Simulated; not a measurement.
# MnSi: optical spectrum from first principles, part 2 of 2

What colour and refractive index does MnSi have at this level of theory? The cell comes from an older database entry, whose edges can differ from later determinations, mostly by under a per cent.

DFT, PBE, plane-wave PAW, default files, scalar-relativistic, independent-particle optical response without local fields.

So far. Step 2 (Ground state and bands): There are states at the Fermi level within the smearing, so the occupations stay smeared and the carriers get a Drude term. The cell is left with a pressure of -4.5 GPa and forces up to 0.25 eV/Å, as it stands unrelaxed at this level.

The database entry behind the starting cell differs from later determinations by our own check (0.1 to 0.3 % short, probably kX units), so it need not match the best structure at ambient conditions.

**3. Spectrum**

The spectrum is a sum over vertical transitions between filled and empty bands at the fixed density, so many empty bands are needed.

This step: DFT, PBE, plane-wave PAW, default files, scalar-relativistic, independent-particle optical response without local fields.

input.yaml

```yaml
crystal:
  lattice:
    - [4.548, 0.0, 0.0]
    - [0.0, 4.548, 0.0]
    - [0.0, 0.0, 4.548]
  atoms:
    - { symbol: Mn, position: [0.862, 0.638, 0.362], spin: 4.0 }
    - { symbol: Mn, position: [0.638, 0.362, 0.862], spin: 4.0 }
    - { symbol: Mn, position: [0.362, 0.862, 0.638], spin: 4.0 }
    - { symbol: Mn, position: [0.138, 0.138, 0.138], spin: 4.0 }
    - { symbol: Si, position: [0.154, 0.346, 0.654] }
    - { symbol: Si, position: [0.346, 0.654, 0.154] }
    - { symbol: Si, position: [0.654, 0.154, 0.346] }
    - { symbol: Si, position: [0.846, 0.846, 0.846] }
magnetization:
  spin_polarized: true
kpoints:
  mp_grid: { grid: [5, 5, 5] }
scf:
  occupations: { method: fermi_dirac, width: 0.05 }
hamiltonian:
  xc: pbe
  pseudopotentials: { kind: paw }
output:
  optics:
    e_range: [0, 14]
    de: 0.05
    sigma: 0.1
    drude_damping: 0.03
    nscf_kmesh: { grid: [6, 6, 6] }
    bands: { spectra_wanted_up_to: 14 }
```

On the command line:

```bash
$ dft run input.yaml --threads 4 --pin off --max-ram 8192MiB --backend cpu --events-out ev --progress --plain --runs-dir out
```

Numbers of over 12 decimals in the logs are rounded to 6 here.

The program printed:

```text
[...]
Crystal: 8 atoms, lattice volume = 94.072 Å³
Basis set: ecut = 420 eV, 1839 PW (Γ)
Bands: 56, of which v1, the nominal top of the filled ones, is band 38 counted from 1 (37 counted from 0)
Symmetry: 12 space group operations
[...]
k-points: 11 of 125 (time reversal used)
[...]
Starting moments: Σ|m| = 16 μB on 4 of 8 sites
[...]
SCF iter   1: F=—  HF=-18147.314730 eV  |F-HF|=—  |Δ(HF+E_count)|=         —  Δρ=2.49e-1 (↑2.49e-1 ↓1.48e-1)  dr2=9.77e0  dr2_m=3.34e1  M=4.082 μB ∫|m|=5.179 μB  β_m=0.30  ethr=3.10e-3  ⟨swp⟩=7.0  Hψ=4847  notcnv=0  defer=1
[...]
SCF iter  15: F=-18142.284238 eV  HF=-18142.284238 eV  |F-HF|=7.28e-12  |Δ(HF+E_count)|=  1.46e-11  Δρ=2.87e-8 (↑2.40e-8 ↓2.87e-8)  dr2=2.07e-12  dr2_m=2.68e-14  M=3.914 μB ∫|m|=4.575 μB  ethr=1.00e-12  ⟨swp⟩=8.0  Hψ=4783  notcnv=0
SCF 1 converged in 15 iterations: F = -18142.284238 eV  dr2 = 2.07e-12
[...]
NSCF: frozen V_eff on 24 k-points
output.optics: what the bands over the 84 summed would add to eps1, eps2 and the energy-loss function is held between a lower and an upper bound (8 Lanczos steps). eps1, eps2 and their loss function (loss_summed_bands) are given on every row as the summed bands alone make them. Along an axis, on a row where the two bounds hold the loss function to about 1 % of the greater of itself and 0.5 % of |1/eps|, its cell (loss_completed) is given, with the completed eps1 and eps2 that it is formed of (a cell that is left empty reads nan in the table and null in the record). The two bounds hold it so along every axis on all 280 rows up to 14.000 eV. [rest of the remark cut]
SCF converged after 15 iterations
Magnetization: 3.9141 μB (39.9571 up, 36.0429 down)
Absolute magnetization: 4.5751 μB (∫|ρ↑−ρ↓|, with the PAW one-centre terms)
[...]
Per-site moments (μB) at R_I (Å): [(0.996899, 0.948829), (0.996899, 0.948829), (0.996899, 0.948829), (0.996899, 0.948829), (-0.042481, 0.948829), (-0.042481, 0.948829), (-0.042481, 0.948829), (-0.042481, 0.948829)]
Free energy (F): -18142.284238 eV
[...]
Internal energy: -18142.251136 eV  (E = F + TS)
E sigma→0 (E₀):  -18142.267687 eV
Entropy (-TS):   -0.033102 eV (-4.138 meV/atom)
Fermi energy:    15.711708 eV
[...]
--- Band table (eV; the first three rows and the last of 22) ---
  k-point 0 ↑: bands = [... 34 lower, 13.8202, 15.3275, 15.3275, 15.3275, 15.3871, 15.3871, 16.4453, 16.4453, ... 14 higher]
  k-point 1 ↑: bands = [... 34 lower, 14.1002, 15.0063, 15.1130, 15.3142, 15.4011, 15.6538, 16.1408, 16.3476, ... 14 higher]
  k-point 2 ↑: bands = [... 34 lower, 14.2307, 14.6024, 15.0601, 15.1561, 15.4930, 15.6460, 15.9564, 16.0992, ... 14 higher]
  k-point 10 ↓: bands = [... 34 lower, 15.6363, 15.7649, 15.8455, 15.9125, 16.0084, 16.0835, 16.8381, 16.8703, ... 14 higher]
```

It took 5.3 min on 4 threads of Intel Xeon at 2.50GHz (Skylake/Cascade Lake), shared host; peak memory 2 GiB; 16 min of CPU time.

Read-outs, printed or worked out from the files:

* main peak of the optical conductivity above 1 eV, first axis: 6.355 eV
* Drude plasma energy, first axis: 2.285 eV
* bands summed: 84
* spectra valid up to: 22.11 eV
* program's estimate of the k-sum error in Im epsilon: 0.18 %
* electrons in the f-sum: 39.69

The Im ε, any direction has structure finer than the step of the table below, so its rows give means over 1 eV, whole bins alone (the curve runs from 0.3 to 14 eV). Peaks (eV: height): 1.3: 23.6, 1.9: 23.1, 6.3: 19.8.

The Im ε, any direction by photon energy; means over each step:

```tsv
photon energy (eV)	Im ε, any direction
1	21.2
2	20.7
3	12.6
4	11.7
5	14.1
6	16.6
7	13.4
8	7.89
9	5.13
10	3.53
11	2.61
12	2.14
13	1.49
```

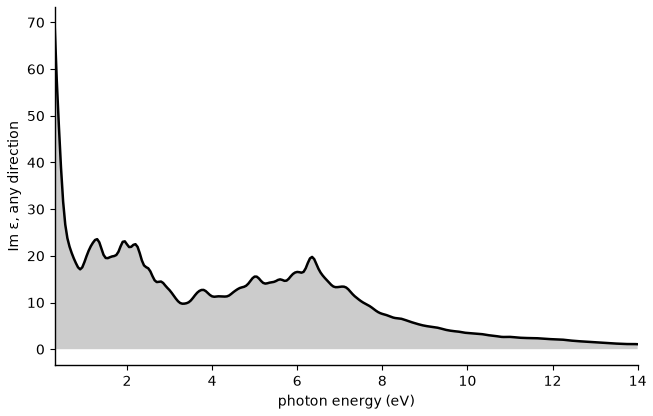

Im ε, any direction, plotted against photon energy.

Re ε, any direction against photon energy:

```tsv
photon energy (eV)	Re ε, any direction
1	18.2
2	9.79
3	3.55
4	6.13
5	6.10
6	2.93
7	-4.36
8	-5.98
9	-4.91
10	-3.90
11	-3.06
12	-2.61
13	-2.31
14	-1.79
```

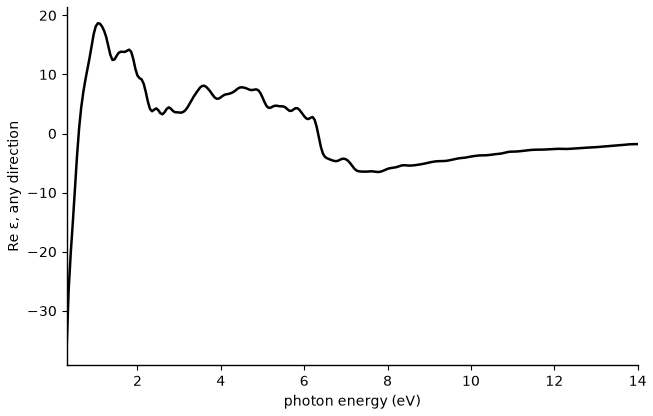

Re ε, any direction against photon energy.

Table of loss function −Im 1/ε at q → 0, any direction by energy loss; read off at these points:

```tsv
energy loss (eV)	loss function −Im 1/ε at q → 0, any direction
1.0	0.0275
2.0	0.0374
3.0	0.0733
3.2	0.0821
4.0	0.0683
5.0	0.0557
6.0	0.0586
7.0	0.0677
8.0	0.0814
9.0	0.102
10.0	0.128
11.0	0.161
12.0	0.188
13.0	0.197
14.0	0.245
```

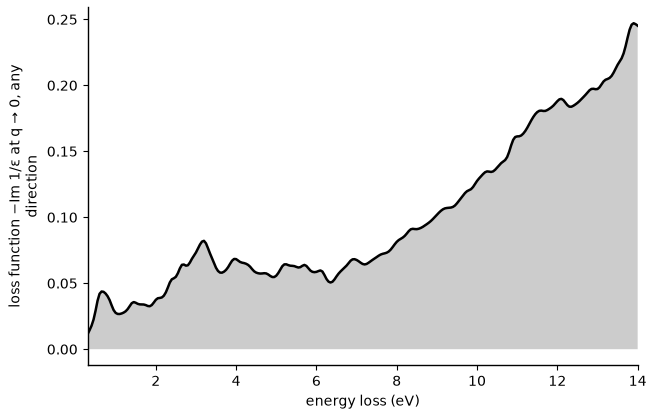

Loss function −Im 1/ε at q → 0, any direction, plotted against energy loss.

The reflectivity at normal incidence, any direction has structure finer than the step of the table below, so its rows give means over 0.5 eV, whole bins alone (the curve runs from 0.3 to 14 eV). Peaks (eV: height): 1.30: 51.5, 2.25: 51.8, 7.85: 60.3, 13.60: 61.3.

Table of reflectivity at normal incidence, any direction by photon energy; means over each step:

```tsv
photon energy (eV)	reflectivity at normal incidence, any direction (%)
1.0	48.7
1.5	49.4
2.0	50.8
2.5	47.7
3.0	41.3
3.5	37.5
4.0	39.1
4.5	39.8
5.0	43.7
5.5	44.2
6.0	47.3
6.5	55.1
7.0	55.7
7.5	59.1
8.0	59.6
8.5	58.9
9.0	59.2
9.5	59.4
10.0	58.5
10.5	58.5
11.0	57.2
11.5	55.8
12.0	56.1
12.5	58.5
13.0	59.8
13.5	61.1
```

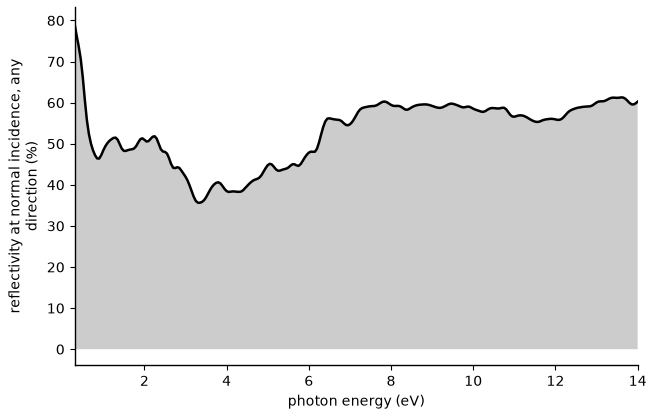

Reflectivity at normal incidence, any direction against photon energy.

Values under 1 per cm are given as 1. The absorption coefficient, any direction by photon energy:

```tsv
photon energy (eV)	absorption coefficient, any direction (1/cm)
1.00	2.0e5
2.00	5.5e5
3.00	6.7e5
4.00	7.4e5
5.00	1.2e6
6.00	1.6e6
7.00	2.2e6
8.00	2.3e6
9.00	2.2e6
10.00	2.2e6
11.00	2.1e6
12.00	2.1e6
13.00	2.1e6
14.00	2.0e6
```

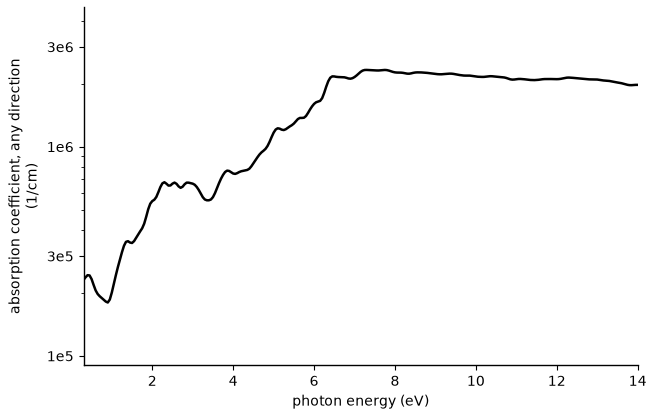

Absorption coefficient, any direction, plotted against photon energy.

Optical constants at common wavelengths, from n + ik = √ε:

```tsv
wavelength (nm)	n	k	R (%)	1/α
1550	4.02	2.293	47.2	54 nm
800	4.33	2.252	48.3	28 nm
633	4.25	2.705	51.3	19 nm
532	3.46	2.836	50.4	15 nm
450	3.12	2.312	44.1	15 nm
365	3.06	1.611	35.8	18 nm
193	2.84	3.305	55.7	4.6 nm
```

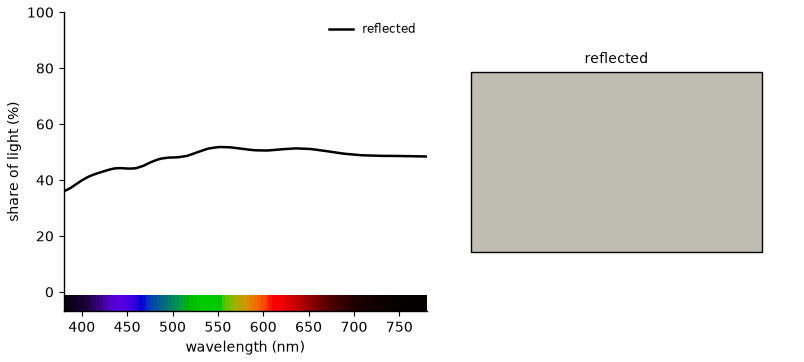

Light reflected across the visible range, with the colour that it makes of daylight (sRGB).

In reflection the computed colour is faintly yellow-green: x = 0.323, y = 0.344, luminous reflectivity 50 %.

**4. Outcome**

| Quantity | Value |
| --- | --- |
| gap on the path | 0 eV |
| main peak of the optical conductivity above 1 eV, first axis | 6.35 eV |
| Drude plasma energy, first axis | 2.29 eV |

At this level (PBE, independent particles) MnSi is a metal with a Drude plasma energy of 2.3 eV; it reflects 52 % at 550 nm. Along x the bare Drude plasma energy is 2.3 eV; Re ε first rises through zero at 0.59 eV, far lower, because interband transitions screen the carriers. Im ε is 24 there, so the loss peak at that energy is weak. In reflection the computed colour is faintly yellow-green: x = 0.323, y = 0.344, luminous reflectivity 50 %. In the base run ε includes the program's bounded estimate of what the bands above those summed add. The carriers' damping of 0.03 eV is typed, not computed; at 0.8 eV the carriers give 2 % of Im ε along the first axis; the rest comes from the sum over bands, which at low energy also holds close bands and the noise of the mesh. The magnetic state comes from one start and need not be the lowest. The Fermi-Dirac width of 0.05 eV acts as an electron temperature of 580 K in the carriers' term.

[Logs are printed without paths, hosts, clocks, repeated set-up lines and the standing remarks that a program may print on its own settings, such as how far it seeks lower states.]

[Hosts, paths, dates, database ids (printed as entryN), source tags and the programs' standing remarks are cut or masked in the printed files.]
